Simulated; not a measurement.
Run report: GdAlGa, geometry relaxation (part 1 of 3)

The run: geometry relaxation of GdAlGa (P-6m2, 3 atoms in the cell). Method and program: DFT PBEsol, scalar-relativistic, plane waves, PAW, spin-polarised.

The structure derives from a Materials Project entry. Figures and captions count atoms from 1; the log counts them from 0 in places.

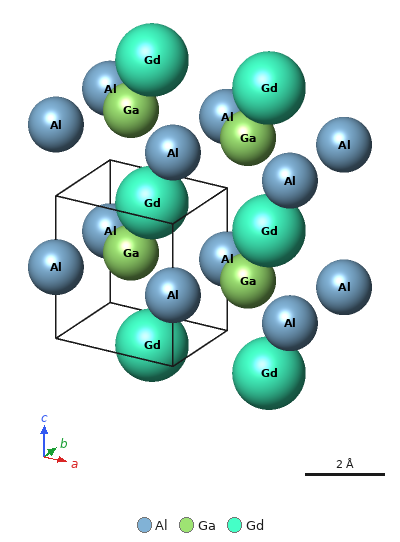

*The input geometry (spheres-only view of the cell of the calculation, repeated 2 × 1 × 2, seen slightly off an axis). An atom can appear more than once, as a periodic image.*

**Key numbers**

| quantity | value |
| --- | --- |
| outcome | converged |
| space group (tolerance 0.01 Å) | P-6m2 (187) |
| electrons treated | 34 |
| free energy | −13497.5401 eV |
| Fermi energy | 11.785 eV |
| gap on the k-point mesh | none (metallic) |
| net moment of the cell | 7.03 μB |
| integrated absolute moment | 7.17 μB |
| pressure | −0.02 GPa |
| final volume | 60.40 Å³ |
| largest force (length of the vector) at the end | under 0.001 eV/Å |
| final cell | a = 4.449 Å, b = 4.449 Å, c = 3.524 Å, α = 90.00°, β = 90.00°, γ = 120.00° |
| hardware | 8 threads of Arm Neoverse V2, 24 GiB of memory available, shared host |
| wall time | 20 s (CPU time 2.4 min) |
| peak memory | 0.64 GiB |

The electronic state found may not be the lowest one.

**Input file**
```yaml
crystal:
  lattice:
    - [4.46470978, 0.0, 0.0]
    - [-2.23235489, 3.86655209, 0.0]
    - [0.0, 0.0, 3.72682443]
  atoms:
    - { symbol: Al, position: [0.0, 0.0, 0.5] }
    - { symbol: Ga, position: [0.3333333333, 0.6666666667, 0.5] }
    - { symbol: Gd, position: [0.6666666667, 0.3333333333, 0.0], spin: 7.75 }
basis:
  ecutwfc: 420
kpoints:
  mp_grid: { grid: [9, 9, 8] }
hamiltonian:
  xc: pbesol
scf:
  occupations: { method: gaussian, width: 0.05 }
  lower_state_search: "off"
output:
  forces: true
  stress: true
  eigenvalues: true
  populations: true
  hubbard: { sites: [{ species: Gd, l: f }] }
magnetization:
  spin_polarized: true
relax:
  adjacent_minimum: "off"
  f_tol: 0.005
  max_steps: 80
  cell: { stress_tol: 0.05 }
```

Launched with:
```bash
dft run input.yaml --threads 8 --pin off --max-ram 14336MiB --backend cpu --events-out ev --progress --plain --runs-dir out
```

**The program's output**
```
Gd: projections on atomic orbitals take those of the free atom [Kr 4d10] 4f7 5s2 5p6 5d1 6s2, of charge +0.00 (hamiltonian.pseudopotentials.projection_atoms); the dataset's partial waves leave at most 2.5e-4 of an orbital's norm unspanned inside its sphere
Engine: dft, aarch64-unknown-linux-gnu
Pseudopotentials: kind: paw
Pseudopotential: Al, paw, valence charge 3, recommended cutoff 420 eV (normal), Al.paw
Pseudopotential: Ga, paw, valence charge 13, recommended cutoff 420 eV (normal), Ga.paw
Pseudopotential: Gd, paw, valence charge 18, recommended cutoff 420 eV (normal), Gd.paw
Functional definition: PBEsol
  exchange = pbesol_x
  correlation = pbesol_c
Crystal: 3 atoms, lattice volume = 64.336 Å³
Basis set: ecut = 420 eV, 1267 PW (Γ), exchange–correlation on 60×60×50 points (8 copies of the dense FFT grid, shifted against one another)
Bands: 26, of which v1, the nominal top of the filled ones, is band 17 counted from 1 (16 counted from 0)
Symmetry: 12 space group operations
Space group: P-6m2 (ITA 187), of the structure as read, at distance tolerance 4.0e-5 Å
Magnetic group: BNS 187.209 (UNI 1439), of the structure as read, at distance tolerance 4.0e-5 Å
k-points: 60 of 648 (time reversal used)
Non-local potential: Al, projectors of the file, l = 0: 2, l = 1: 2, l = 2: 1
Non-local potential: Ga, projectors of the file, l = 0: 2, l = 1: 2, l = 2: 3, l = 3: 1
Non-local potential: Gd, projectors of the file, l = 0: 3, l = 1: 2, l = 2: 2, l = 3: 3
PAW form: soft (Blöchl's): semilocal exchange-correlation on the pseudo side does not see the compensation charge
PAW frozen core: Al, regenerated for the run's functional, and the local potential with it (the file was generated under x = pbe(κ = 0.804, μ = 0.2195149727645171), c = pbe(β = 0.06672455060314922))
PAW frozen core: Ga, regenerated for the run's functional, and the local potential with it (the file was generated under x = pbe(κ = 0.804, μ = 0.2195149727645171), c = pbe(β = 0.06672455060314922))
PAW frozen core: Gd, regenerated for the run's functional, and the local potential with it (the file was generated under x = pbe(κ = 0.804, μ = 0.2195149727645171), c = pbe(β = 0.06672455060314922))
PAW one-centre angular grid: Al, 110 points (default); XC on 64 Gauss nodes
PAW one-centre angular grid: Ga, 590 points (default); XC on 64 Gauss nodes
PAW one-centre angular grid: Gd, 590 points (default); XC on 64 Gauss nodes
Initial density: superposition of atomic densities (chi_scale 0.1, normalization cell)
Starting moments: Σ|m| = 7.75 μB on 1 of 3 sites
Initial wavefunctions: pseudopotential atomic-orbital guess
Functional: x = pbesol(κ = 0.804, μ = 0.12345679012345678), c = pbesol(β = 0.046)
SCF iter   1: F=—  HF=-13495.309996 eV  |F-HF|=—  |Δ(HF+E_count)|=         —  Δρ=1.96e-1 (↑1.47e-1 ↓1.96e-1)  dr2=2.13e0  dr2_m=1.72e1  M=7.590 μB ∫|m|=7.677 μB  β_m=1.00  ethr=3.10e-3  ⟨swp⟩=6.0  Hψ=13823  notcnv=0
preconditioner: auto → Kerker (q_TF=auto, 2.453 Å⁻¹)  [metal: Δε(μ)=0.002 eV  Ē_g=12.175 eV  σ=0.050 eV  W_gap=0.02  n_scr=20 (ndim 8)  ℏωp=26.2 eV  f_vac=0.000  D(μ)=2.41/eV (n_scr^D=20)]
spin=Collinear: Kerker preconditioning applied to the charge; magnetization (m = ρ↑ − ρ↓) channel mixes plain (no charge-response kernel on spin).
SCF iter   2: F=—  HF=-13492.149717 eV  |F-HF|=—  |Δ(HF+E_count)|=    3.16e0  Δρ=1.92e-2 (↑1.27e-2 ↓1.92e-2)  dr2=3.10e-1  dr2_m=8.47e-2  M=7.211 μB ∫|m|=7.313 μB  β_m=0.30  ethr=3.10e-3  ⟨swp⟩=2.5  Hψ=7428  notcnv=0  defer=272
SCF iter   3: F=—  HF=-13495.136689 eV  |F-HF|=—  |Δ(HF+E_count)|=    2.99e0  Δρ=1.81e-2 (↑8.30e-3 ↓1.81e-2)  dr2=3.03e-1  dr2_m=5.55e-2  M=7.261 μB ∫|m|=7.355 μB  β_m=0.30  ethr=9.12e-4  ⟨swp⟩=2.5  Hψ=6481  notcnv=0  defer=283
SCF iter   4: F=—  HF=-13496.366331 eV  |F-HF|=—  |Δ(HF+E_count)|=    1.23e0  Δρ=9.73e-3 (↑9.73e-3 ↓4.25e-3)  dr2=2.08e-2  dr2_m=2.52e-2  M=7.175 μB ∫|m|=7.269 μB  β_m=0.30  ethr=8.92e-4  ⟨swp⟩=2.5  Hψ=5922  notcnv=0  defer=284
SCF iter   5: F=—  HF=-13496.938346 eV  |F-HF|=—  |Δ(HF+E_count)|=   5.72e-1  Δρ=6.83e-3 (↑6.83e-3 ↓5.17e-3)  dr2=2.79e-3  dr2_m=2.07e-2  M=7.190 μB ∫|m|=7.280 μB  β_m=1.00  ethr=6.11e-5  ⟨swp⟩=2.5  Hψ=6755  notcnv=0  defer=286
SCF iter   6: F=—  HF=-13497.170936 eV  |F-HF|=—  |Δ(HF+E_count)|=   2.33e-1  Δρ=1.96e-3 (↑1.72e-3 ↓1.96e-3)  dr2=4.91e-3  dr2_m=3.35e-4  M=7.118 μB ∫|m|=7.208 μB  β_m=0.30  ethr=8.22e-6  ⟨swp⟩=2.4  Hψ=5688  notcnv=0  defer=286
SCF iter   7: F=—  HF=-13497.327088 eV  |F-HF|=—  |Δ(HF+E_count)|=   1.56e-1  Δρ=1.25e-3 (↑6.61e-4 ↓1.25e-3)  dr2=1.08e-3  dr2_m=2.55e-4  M=7.132 μB ∫|m|=7.219 μB  β_m=1.00  ethr=8.22e-6  ⟨swp⟩=2.5  Hψ=6175  notcnv=0  defer=284
SCF iter   8: F=—  HF=-13497.405419 eV  |F-HF|=—  |Δ(HF+E_count)|=   7.83e-2  Δρ=8.69e-4 (↑4.36e-4 ↓8.69e-4)  dr2=1.06e-3  dr2_m=4.25e-5  M=7.125 μB ∫|m|=7.209 μB  β_m=1.00  ethr=3.17e-6  ⟨swp⟩=2.0  Hψ=4948  notcnv=0  defer=284
SCF iter   9: F=—  HF=-13497.446343 eV  |F-HF|=—  |Δ(HF+E_count)|=   4.09e-2  Δρ=1.15e-3 (↑7.18e-4 ↓1.15e-3)  dr2=1.73e-3  dr2_m=3.60e-5  M=7.130 μB ∫|m|=7.212 μB  β_m=1.00  ethr=3.13e-6  ⟨swp⟩=2.0  Hψ=5318  notcnv=0  defer=285
SCF iter  10: F=—  HF=-13497.466563 eV  |F-HF|=—  |Δ(HF+E_count)|=   2.02e-2  Δρ=4.93e-4 (↑4.70e-4 ↓4.93e-4)  dr2=6.82e-4  dr2_m=1.33e-6  M=7.130 μB ∫|m|=7.211 μB  β_m=1.00  ethr=3.13e-6  ⟨swp⟩=2.0  Hψ=4183  notcnv=0  defer=285
SCF iter  11: F=—  HF=-13497.477247 eV  |F-HF|=—  |Δ(HF+E_count)|=   1.07e-2  Δρ=3.46e-4 (↑3.46e-4 ↓2.77e-4)  dr2=2.91e-4  dr2_m=2.14e-6  M=7.130 μB ∫|m|=7.211 μB  β_m=0.30  ethr=2.01e-6  ⟨swp⟩=2.0  Hψ=4386  notcnv=0  defer=285
Mixer restart at iter 11: flushing history
spin-set hold released at iteration 11 (site moments contracting): the magnetisation degrees of freedom join the quasi-Newton model from the next iteration; the mixer history was flushed
SCF iter  12: F=—  HF=-13497.482678 eV  |F-HF|=—  |Δ(HF+E_count)|=   5.43e-3  Δρ=2.44e-4 (↑2.44e-4 ↓1.97e-4)  dr2=1.47e-4  dr2_m=2.87e-6  M=7.130 μB ∫|m|=7.211 μB  β_m=0.65  ethr=8.54e-7  ⟨swp⟩=2.0  Hψ=4125  notcnv=0  defer=285
SCF iter  13: F=—  HF=-13497.488179 eV  |F-HF|=—  |Δ(HF+E_count)|=   5.50e-3  Δρ=3.87e-4 (↑2.44e-4 ↓3.87e-4)  dr2=2.61e-4  dr2_m=5.65e-6  M=7.135 μB ∫|m|=7.215 μB  β_m=0.54  ethr=4.33e-7  ⟨swp⟩=2.0  Hψ=5395  notcnv=0  defer=285
SCF iter  14: F=—  HF=-13497.488114 eV  |F-HF|=—  |Δ(HF+E_count)|=   6.45e-5  Δρ=6.58e-5 (↑4.84e-5 ↓6.58e-5)  dr2=5.22e-6  dr2_m=1.12e-6  M=7.132 μB ∫|m|=7.212 μB  β_m=0.66  ethr=4.33e-7  ⟨swp⟩=2.0  Hψ=5203  notcnv=0  defer=281
SCF iter  15: F=—  HF=-13497.488111 eV  |F-HF|=—  |Δ(HF+E_count)|=   3.22e-6  Δρ=3.57e-5 (↑3.57e-5 ↓2.99e-5)  dr2=2.43e-6  dr2_m=3.09e-7  M=7.132 μB ∫|m|=7.212 μB  β_m=0.79  ethr=1.54e-8  ⟨swp⟩=1.8  Hψ=3711  notcnv=0  defer=281
SCF iter  16: F=—  HF=-13497.488111 eV  |F-HF|=—  |Δ(HF+E_count)|=   1.93e-7  Δρ=2.59e-5 (↑6.98e-6 ↓2.59e-5)  dr2=3.01e-7  dr2_m=1.07e-7  M=7.132 μB ∫|m|=7.212 μB  β_m=0.89  ethr=7.14e-9  ⟨swp⟩=2.0  Hψ=4727  notcnv=0  defer=281
SCF iter  17: F=—  HF=-13497.488111 eV  |F-HF|=—  |Δ(HF+E_count)|=   1.57e-7  Δρ=4.86e-6 (↑4.25e-6 ↓4.86e-6)  dr2=3.64e-8  dr2_m=4.03e-10  M=7.132 μB ∫|m|=7.212 μB  β_m=0.72  ethr=2.94e-10  ⟨swp⟩=9.8  Hψ=15650  notcnv=0
iter 18 did not close the SCF: its close was put off until two iterations running show no level that it waits for move by more than its bar (scf_convergence_deferred on its scf_iter line)
SCF iter  18: F=-13497.488111 eV  HF=-13497.488111 eV  |F-HF|=1.82e-10  |Δ(HF+E_count)|=   4.35e-8  Δρ=1.21e-6 (↑1.21e-6 ↓1.21e-6)  dr2=2.50e-9  dr2_m=2.81e-10  M=7.132 μB ∫|m|=7.212 μB  β_m=0.77  ethr=1.07e-10  ⟨swp⟩=5.1  Hψ=10522  notcnv=0
SCF iter  19: F=-13497.488111 eV  HF=-13497.488111 eV  |F-HF|=2.93e-10  |Δ(HF+E_count)|=   2.15e-9  Δρ=7.17e-7 (↑3.68e-7 ↓7.17e-7)  dr2=7.25e-10  dr2_m=4.98e-11  M=7.132 μB ∫|m|=7.212 μB  ethr=7.36e-12  ⟨swp⟩=1.3  Hψ=8360  notcnv=0
SCF 1 converged in 19 iterations: F = -13497.488111 eV  dr2 = 7.25e-10
  greatest PAW one-centre occupation: 0.998 electrons in one spin orbital (limit 2), on the Gd atom at site 2 (counted from 0), in its partial waves of l = 0
relax step   1: F+E_penalty+E_count = -13497.48811126 eV  Δ(F+E_penalty+E_count) = +0.000e0 eV  max|allowed force component| = 2.891e-17 eV/Å  Δτ_max = 0.0000 Å  P = -3.709 GPa  Ω = 64.336 Å³  (19 SCF iters, dr2 threshold 1.00e-7 eV, accepted)
Crystal: 3 atoms, lattice volume = 59.650 Å³
Basis set: ecut = 420 eV, 1169 PW (Γ), exchange–correlation on 60×60×50 points (8 copies of the dense FFT grid, shifted against one another)
Initial density: handed on by an earlier stage of this run
Starting moments: Σ|m| = 7.75 μB on 1 of 3 sites; this step starts from the density that it was given
Initial wavefunctions: those handed on with the density
iter 1 solved again at ethr=9.64e-5 eV; its pass at ethr=3.10e-3 eV (dr2=3.28e-2 eV) is discarded
SCF iter   1: F=—  HF=-13497.516390 eV  |F-HF|=—  |Δ(HF+E_count)|=         —  Δρ=1.39e-2 (↑7.38e-3 ↓1.39e-2)  dr2=3.36e-2  dr2_m=5.86e-2  M=7.156 μB ∫|m|=7.247 μB  β_m=0.30  ethr=9.64e-5  ⟨swp⟩=1.9  Hψ=18249  notcnv=0
preconditioner: auto → Kerker (q_TF=auto, 2.484 Å⁻¹)  [metal: Δε(μ)=0.013 eV  Ē_g=12.891 eV  σ=0.050 eV  W_gap=0.15  n_scr=20 (ndim 8)  ℏωp=27.2 eV  f_vac=0.000  D(μ)=1.63/eV (n_scr^D=8)]
spin=Collinear: Kerker preconditioning applied to the charge; magnetization (m = ρ↑ − ρ↓) channel mixes plain (no charge-response kernel on spin).
SCF iter   2: F=—  HF=-13497.519666 eV  |F-HF|=—  |Δ(HF+E_count)|=   3.28e-3  Δρ=8.76e-3 (↑6.33e-3 ↓8.76e-3)  dr2=9.46e-3  dr2_m=3.01e-2  M=7.133 μB ∫|m|=7.229 μB  β_m=0.51  ethr=9.64e-5  ⟨swp⟩=2.4  Hψ=5541  notcnv=0
SCF iter   3: F=—  HF=-13497.530021 eV  |F-HF|=—  |Δ(HF+E_count)|=   1.04e-2  Δρ=3.51e-3 (↑1.65e-3 ↓3.51e-3)  dr2=3.80e-3  dr2_m=3.26e-3  M=7.106 μB ∫|m|=7.212 μB  β_m=0.51  ethr=2.78e-5  ⟨swp⟩=2.0  Hψ=6227  notcnv=0  defer=10
SCF iter   4: F=—  HF=-13497.530651 eV  |F-HF|=—  |Δ(HF+E_count)|=   6.30e-4  Δρ=6.81e-4 (↑4.52e-4 ↓6.81e-4)  dr2=4.36e-4  dr2_m=9.39e-5  M=7.073 μB ∫|m|=7.188 μB  β_m=0.75  ethr=1.12e-5  ⟨swp⟩=2.1  Hψ=5047  notcnv=0  defer=13
SCF iter   5: F=—  HF=-13497.530838 eV  |F-HF|=—  |Δ(HF+E_count)|=   1.87e-4  Δρ=2.45e-4 (↑2.35e-4 ↓2.45e-4)  dr2=6.41e-5  dr2_m=1.18e-5  M=7.063 μB ∫|m|=7.181 μB  β_m=0.74  ethr=1.28e-6  ⟨swp⟩=2.0  Hψ=5524  notcnv=0  defer=13
SCF iter   6: F=—  HF=-13497.530806 eV  |F-HF|=—  |Δ(HF+E_count)|=   3.19e-5  Δρ=1.71e-4 (↑6.93e-5 ↓1.71e-4)  dr2=7.00e-6  dr2_m=6.63e-6  M=7.056 μB ∫|m|=7.175 μB  β_m=0.66  ethr=1.89e-7  ⟨swp⟩=2.0  Hψ=5080  notcnv=0  defer=13
SCF iter   7: F=—  HF=-13497.530808 eV  |F-HF|=—  |Δ(HF+E_count)|=   2.29e-6  Δρ=4.52e-5 (↑2.52e-5 ↓4.52e-5)  dr2=1.29e-6  dr2_m=4.82e-7  M=7.056 μB ∫|m|=7.176 μB  β_m=0.83  ethr=2.06e-8  ⟨swp⟩=2.0  Hψ=4773  notcnv=0  defer=13
iter 8 did not close the SCF: its close was put off until two iterations running show no level that it waits for move by more than its bar (scf_convergence_deferred on its scf_iter line)
SCF iter   8: F=-13497.530810 eV  HF=-13497.530810 eV  |F-HF|=1.88e-7  |Δ(HF+E_count)|=   1.89e-6  Δρ=1.22e-5 (↑8.04e-6 ↓1.22e-5)  dr2=2.60e-7  dr2_m=1.05e-8  M=7.056 μB ∫|m|=7.175 μB  β_m=0.91  ethr=8.82e-10  ⟨swp⟩=7.9  Hψ=14465  notcnv=0
iter 9 did not close the SCF: its close was put off until two iterations running show no level that it waits for move by more than its bar (scf_convergence_deferred on its scf_iter line)
SCF iter   9: F=-13497.530810 eV  HF=-13497.530810 eV  |F-HF|=3.78e-10  |Δ(HF+E_count)|=   2.71e-8  Δρ=3.21e-6 (↑9.28e-7 ↓3.21e-6)  dr2=6.19e-9  dr2_m=1.42e-9  M=7.055 μB ∫|m|=7.175 μB  β_m=0.96  ethr=7.63e-10  ⟨swp⟩=2.8  Hψ=10856  notcnv=0
SCF iter  10: F=-13497.530810 eV  HF=-13497.530810 eV  |F-HF|=3.27e-10  |Δ(HF+E_count)|=   1.54e-9  Δρ=5.79e-7 (↑4.10e-7 ↓5.79e-7)  dr2=5.84e-10  dr2_m=3.95e-11  M=7.055 μB ∫|m|=7.175 μB  ethr=1.82e-11  ⟨swp⟩=1.1  Hψ=8599  notcnv=0
SCF 2 converged in 10 iterations: F = -13497.530810 eV  dr2 = 5.84e-10
relax step   2: F+E_penalty+E_count = -13497.53081023 eV  Δ(F+E_penalty+E_count) = -4.270e-2 eV  max|allowed force component| = 1.298e-16 eV/Å  Δτ_max = 0.0000 Å  P = +1.513 GPa  Ω = 59.650 Å³  energy of the carried Pulay correction = +1.242e-3 eV  (10 SCF iters, dr2 threshold 3.00e-7 eV, accepted)
Crystal: 3 atoms, lattice volume = 60.507 Å³
Basis set: ecut = 420 eV, 1181 PW (Γ), exchange–correlation on 60×60×50 points (8 copies of the dense FFT grid, shifted against one another)
iter 1 solved again at ethr=6.69e-6 eV; its pass at ethr=3.10e-3 eV (dr2=2.27e-3 eV) is discarded
SCF iter   1: F=—  HF=-13497.537032 eV  |F-HF|=—  |Δ(HF+E_count)|=         —  Δρ=3.13e-3 (↑1.52e-3 ↓3.13e-3)  dr2=2.32e-3  dr2_m=2.79e-3  M=7.032 μB ∫|m|=7.162 μB  β_m=0.30  ethr=6.69e-6  ⟨swp⟩=1.4  Hψ=16653  notcnv=0
preconditioner: auto → Kerker (q_TF=auto, 2.478 Å⁻¹)  [metal: Δε(μ)=0.021 eV  Ē_g=12.865 eV  σ=0.050 eV  W_gap=0.22  n_scr=20 (ndim 8)  ℏωp=27.0 eV  f_vac=0.000  D(μ)=1.61/eV (n_scr^D=8)]
spin=Collinear: Kerker preconditioning applied to the charge; magnetization (m = ρ↑ − ρ↓) channel mixes plain (no charge-response kernel on spin).
SCF iter   2: F=—  HF=-13497.536987 eV  |F-HF|=—  |Δ(HF+E_count)|=   4.58e-5  Δρ=1.74e-3 (↑1.31e-3 ↓1.74e-3)  dr2=2.87e-4  dr2_m=1.26e-3  M=7.038 μB ∫|m|=7.168 μB  β_m=0.44  ethr=6.69e-6  ⟨swp⟩=2.0  Hψ=4642  notcnv=0
SCF iter   3: F=—  HF=-13497.537332 eV  |F-HF|=—  |Δ(HF+E_count)|=   3.45e-4  Δρ=9.08e-4 (↑5.17e-4 ↓9.08e-4)  dr2=1.82e-4  dr2_m=2.64e-4  M=7.040 μB ∫|m|=7.169 μB  β_m=0.48  ethr=8.44e-7  ⟨swp⟩=2.0  Hψ=5471  notcnv=0
SCF iter   4: F=—  HF=-13497.537406 eV  |F-HF|=—  |Δ(HF+E_count)|=   7.43e-5  Δρ=8.63e-5 (↑8.63e-5 ↓7.86e-5)  dr2=4.57e-6  dr2_m=2.23e-6  M=7.044 μB ∫|m|=7.173 μB  β_m=0.74  ethr=5.35e-7  ⟨swp⟩=2.0  Hψ=5007  notcnv=0
SCF iter   5: F=—  HF=-13497.537417 eV  |F-HF|=—  |Δ(HF+E_count)|=   1.11e-5  Δρ=4.93e-5 (↑4.79e-5 ↓4.93e-5)  dr2=2.52e-6  dr2_m=1.29e-7  M=7.046 μB ∫|m|=7.174 μB  β_m=0.64  ethr=1.34e-8  ⟨swp⟩=2.0  Hψ=5159  notcnv=0
SCF iter   6: F=-13497.537414 eV  HF=-13497.537415 eV  |F-HF|=2.62e-7  |Δ(HF+E_count)|=   2.64e-6  Δρ=1.47e-5 (↑1.47e-5 ↓9.60e-6)  dr2=2.88e-7  dr2_m=1.25e-8  M=7.046 μB ∫|m|=7.174 μB  ethr=8.82e-10  ⟨swp⟩=4.8  Hψ=16387  notcnv=0
SCF 3 converged in 6 iterations: F = -13497.537414 eV  dr2 = 2.88e-7
relax step   3: F+E_penalty+E_count = -13497.53741444 eV  Δ(F+E_penalty+E_count) = -6.604e-3 eV  max|allowed force component| = 4.780e-17 eV/Å  Δτ_max = 0.0000 Å  P = +0.180 GPa  Ω = 60.507 Å³  energy of the carried Pulay correction = +1.010e-3 eV  (6 SCF iters, dr2 threshold 3.00e-7 eV, accepted)
Crystal: 3 atoms, lattice volume = 60.470 Å³
iter 1 solved again at ethr=5.73e-6 eV; its pass at ethr=3.10e-3 eV (dr2=1.95e-3 eV) is discarded
```
